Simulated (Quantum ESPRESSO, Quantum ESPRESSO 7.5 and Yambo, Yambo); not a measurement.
**AlAs (F-43m): G0W0 with and without spin-orbit coupling**

Is the spin-orbit change of the gap of AlAs (F-43m) the same in DFT and in GW?

Main program and level: Quantum ESPRESSO 7.5 and Yambo 5.3.0; PBE and many-body steps on it, plane waves.

**The experiments to reproduce.**

- Gap 3.018 eV: lowest direct gap at Gamma; earlier measurement quoted from literature, technique not stated; 300 K; bulk crystal (pure AlAs, literature value used as model input) (quoted in “Simultaneous Measurement of Mid-Infrared Refractive Indices in Thin-Film Heterostructures: Methodology and Results for GaAs/AlGaAs”, 2023, arxiv:2301.08293).

Report form: the programs' logs are mostly left out.

## Step 1: Starting point

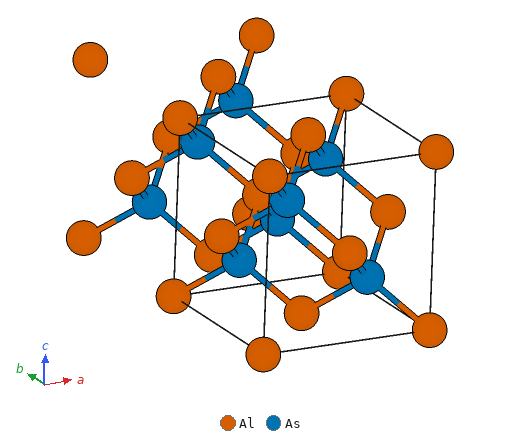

The starting structure, seen slightly off an axis (aluminium orange, arsenic blue). 1×2×1 cells are drawn. This picture shows the conventional cell, with its axes. Bonds to atoms that aren't drawn are left out. Some periodic images of atoms are drawn too.

Structure file:

```cif
data_structure
_symmetry_space_group_name_H-M 'F-43m'
_symmetry_Int_Tables_number 216
_cell_length_a 5.6608
_cell_length_b 5.6608
_cell_length_c 5.6608
_cell_angle_alpha 90.000
_cell_angle_beta 90.000
_cell_angle_gamma 90.000
_cell_volume 181.40
loop_
_atom_site_label
_atom_site_type_symbol
_atom_site_symmetry_multiplicity
_atom_site_Wyckoff_symbol
_atom_site_fract_x
_atom_site_fract_y
_atom_site_fract_z
_atom_site_occupancy
Al1 Al 4 a 0.00000 0.00000 0.00000 1
As1 As 4 d 0.25000 0.25000 0.75000 1
```

The cell and positions come from the Crystallography Open Database and are kept as given unless a step says otherwise.

## Step 2: Empty states on the mesh, 4×4×4 mesh, 127 bands

This step: Quantum ESPRESSO 7.5; DFT, PBE, plane waves, norm-conserving pseudopotentials.

The sums over transitions need many empty states on a uniform mesh; this step solves for them.

pw.in

```
&control
  calculation = 'nscf'
  prefix = 'x'
  outdir = 'o'
  pseudo_dir = 'pseudo'
/
&system
  ibrav = 0
  nat = 2
  ntyp = 2
  ecutwfc = 76.0
  nbnd = 127
  force_symmorphic = .true.
/
&electrons
  conv_thr = 1e-9
  electron_maxstep = 80
  diago_full_acc = .true.
  diago_thr_init = 5e-6
/
ATOMIC_SPECIES
  Al 26.982 Al.upf
  As 74.922 As.upf
CELL_PARAMETERS angstrom
  0.0000000000 2.8304000000 2.8304000000
  2.8304000000 0.0000000000 2.8304000000
  2.8304000000 2.8304000000 -0.0000000000
ATOMIC_POSITIONS crystal
  Al 0.0000000000 0.0000000000 0.0000000000
  As 0.2500000000 0.2500000000 0.2500000000
K_POINTS automatic
  4 4 4 0 0 0
```

Command:

```console
OMP_NUM_THREADS=1 mpirun -n 8 pw.x -nk 4 -in pw.in > pw.out
```

It took 4.7 s on 8 MPI ranks of Arm Neoverse V2, shared host; peak memory 0.51 GiB; 37 s of CPU time.

This step gave:

```
gap                                                           : 1.436 eV
k of the valence top                                          : 0, 0, 0
k of the conduction bottom                                    : 0, -0.5, -0.5
least direct gap                                              : 2.045 eV
k points computed                                             : 8
lowest point of the top converged band, above the valence top : 97.0936 eV
```

On this mesh the gap is 1.436 eV.

The density comes from a self-consistent run that is not shown.

## Step 3: Conversion and set-up

This step: Yambo 5.3.0; conversion and set-up on PBE, plane waves, norm-conserving pseudopotentials.

The states are converted to the many-body program's format and the q mesh is built.

Command:

```console
(cd o/x.save; p2y > p2y.log; mv SAVE ../..); yambo > setup.log
```

## Step 4: Scalar-relativistic

G0W0 replaces the xc potential by the self-energy, built once from these orbitals. Only a window of levels is corrected, while the sums run over the empty bands that the input names.

This step: G0W0 on PBE, plane waves, norm-conserving pseudopotentials.

gw1.in

```
HF_and_locXC
gw0
dyson
ppa
em1d
rim_cut
RandQpts= 1000000
RandGvec= 1 RL
EXXRLvcs= 76 Ry
VXCRLvcs= 304 Ry
Chimod= "HARTREE"
% BndsRnXp
 1 | 127 |
%
NGsBlkXp= 10.5 Ry
% LongDrXp
 1 | 1 | 1 |
%
% GbndRnge
 1 | 127 |
%
DysSolver= "n"
ExtendOut
PPAPntXp= 27.21138 eV
% QPkrange
 1 | 1 | 8 | 11 |
 7 | 7 | 8 | 11 |
%
```

Command:

```console
OMP_NUM_THREADS=1 mpirun -n 8 yambo -F gw1.in -J gw1 -C gw1 > gw1.log
```

Numbers from this step:

* G0W0 gap on the points computed: 2.502 eV
* starting gap on the mesh: 1.436 eV
* k of the valence top: 0, 0, 0
* k of the conduction bottom: 0, -0.5, -0.5
* least direct G0W0 gap on the computed points: 3.130 eV
* Z at the valence top: 0.7880
* Z at the conduction bottom: 0.8050

The gap on the mesh goes from 1.44 eV to 2.50 eV, a correction of +1.07 eV.

## Step 5: Empty states on the mesh, 4×4×4 mesh, 254 bands

This step: Quantum ESPRESSO 7.5; DFT, PBE with spin-orbit coupling, plane waves, norm-conserving pseudopotentials.

pw.in, as its differences from that of step 2:

```diff
@@ -11,4 +11,6 @@
   ecutwfc = 76.0
-  nbnd = 127
+  nbnd = 254
   force_symmorphic = .true.
+  noncolin = .true.
+  lspinorb = .true.
 /
```

Command:

```console
OMP_NUM_THREADS=1 mpirun -n 8 pw.x -nk 4 -in pw.in > pw.out
```

Wall time 24 s (8 MPI ranks); peak memory 1 GiB; 3.2 min of CPU time.

This step gave:

| Property | Result |
| --- | --- |
| gap | 1.337 eV |
| k of the valence top | 0, 0, 0 |
| k of the conduction bottom | 0, -0.5, -0.5 |
| least direct gap | 1.948 eV |
| k points computed | 8 |
| lowest point of the top converged band, above the valence top | 97.0023 eV |

On this mesh the gap is 1.337 eV.

The density comes from a self-consistent run that is not shown, made with spin-orbit coupling and fully relativistic files.

## Step 6: Conversion and set-up

This step: Yambo 5.3.0; conversion and set-up on PBE with spin-orbit coupling, plane waves, norm-conserving pseudopotentials.

Command:

```console
(cd o/x.save; p2y > p2y.log; mv SAVE ../..); yambo > setup.log
```

## Step 7: With spin-orbit coupling

This step: G0W0 on PBE with spin-orbit coupling, plane waves, norm-conserving pseudopotentials.

gw4.in

```
HF_and_locXC
gw0
dyson
ppa
em1d
rim_cut
RandQpts= 1000000
RandGvec= 1 RL
EXXRLvcs= 76 Ry
VXCRLvcs= 304 Ry
Chimod= "HARTREE"
% BndsRnXp
 1 | 254 |
%
NGsBlkXp= 10.5 Ry
% LongDrXp
 1 | 1 | 1 |
%
% GbndRnge
 1 | 254 |
%
DysSolver= "n"
ExtendOut
PPAPntXp= 27.21138 eV
% QPkrange
 1 | 1 | 15 | 22 |
 7 | 7 | 15 | 22 |
%
```

Command:

```console
OMP_NUM_THREADS=1 mpirun -n 8 yambo -F gw4.in -J gw4 -C gw4 > gw4.log
```

Numbers from this step:

```
G0W0 gap on the points computed              : 2.399 eV
starting gap on the mesh                     : 1.337 eV
k of the valence top                         : 0, 0, 0
k of the conduction bottom                   : 0, -0.5, -0.5
least direct G0W0 gap on the computed points : 3.029 eV
Z at the valence top                         : 0.7885
Z at the conduction bottom                   : 0.8049
```

Against G0W0 in Yambo (4×4×4 mesh, 127 bands, screening to 142.9 eV, Godby-Needs plasmon pole), the gap moves by −0.103 eV.

## Step 8: Side by side

| run | mesh | bands | screening cutoff (eV) | DFT gap (eV) | gap on the mesh (eV) | direct (eV) |
| --- | --- | --- | --- | --- | --- | --- |
| scalar-relativistic | 4×4×4 | 127 | 142.9 | 1.436 | 2.502 | 3.130 |
| with spin-orbit coupling | 4×4×4 | 254 | 142.9 | 1.337 | 2.399 | 3.029 |

## Step 9: Results

* scalar-relativistic: 2.502 eV
* with spin-orbit coupling: 2.399 eV
* known limits: not at the basis limit; exchange with frozen shells missing; no spin-orbit coupling in some runs; coarse k mesh

With spin-orbit coupling: −0.103 eV against scalar-relativistic, −0.099 eV of it in the start. Against experiment, by with spin-orbit coupling: the direct gap of 3.03 eV lies +0.01 eV from the measured 3.018 eV (direct, 300 K, quoted 2023). An exciton line or allowed optical edge lies below the quasiparticle gap by the binding energy; a forbidden edge can push the onset above it. These are gaps on the mesh, at modest bands and cutoff. The calculation has static nuclei and no excitons; a measured gap holds zero-point and thermal motion, which mostly lowers it. Bands and cutoff are finite, so the gap is not at the basis limit. The miss can reach some tenths of an eV and take either sign; the mesh is an error of its own. In the G0W0 runs levels were corrected at 2 k points alone, so a gap called «on the mesh» is the least over those, and an edge elsewhere would be missed. The 4×4×4 mesh is coarse for this cell, which bears on the long-range parts of exchange and screening. The norm-conserving file of at least one element keeps a d shell over frozen s and p shells of the same row. Exchange with those shells is missing from the self-energy, an error of 0.3 to 0.9 eV in cases checked, whose sign depends on which edge lies on those atoms.

[Paths, hosts, dates, memory and timing lines, banners, echoed tables and standing remarks are left out of the program output.]

[Logs are printed without paths, hosts, clocks, repeated set-up lines and the standing remarks that a program may print on its own settings, such as how far it seeks lower states.]

[Runs of the session that timed out or met a known fault of the program may be left out.]

[Hosts, paths, dates, database ids (printed as entryN), source tags and the programs' standing remarks are cut or masked in the printed files.]
